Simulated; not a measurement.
# Relaxation around Rb on the Sr site in SrO

Rb on the Sr site in SrO, a crystal with space group Fm3̄m: charge state +1, in a supercell of 54 atoms. The atoms were relaxed with r²SCAN.

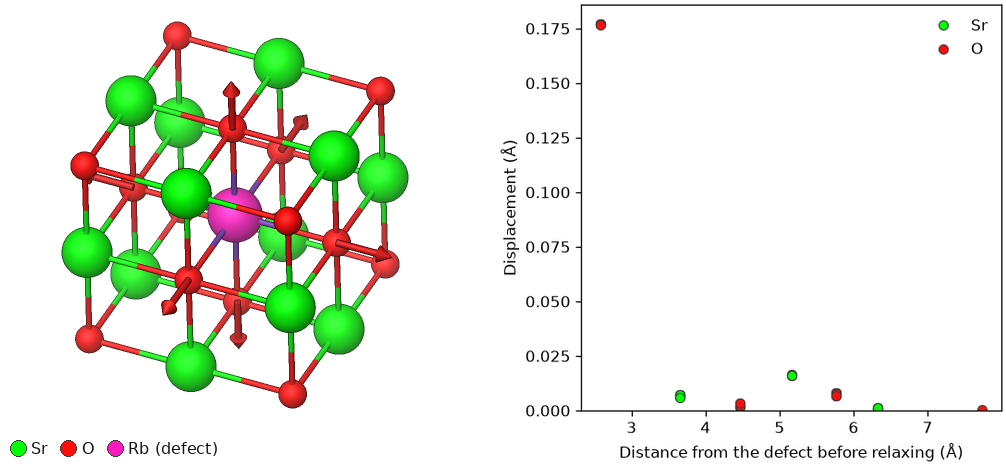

Left: the surroundings of the defect before relaxing, with arrows 8 times as long as the displacements. Right: how far each other atom moves.

The nearest neighbours of the Rb atom are six O. Their distance from it grows from 2.58 to 2.76 Å on average. The largest displacement of another atom is 0.18 Å; beyond 5.5 Å, half the shortest distance between a defect and its periodic image, no atom moves by more than 0.01 Å.

Measured cost: 3.1 min on 4 threads of Arm Neoverse V1, shared host (relaxation of atoms, r2SCAN, RbSr26O27, 54 atoms, charge +1, k-mesh 1×1×1, cutoff 500 eV).
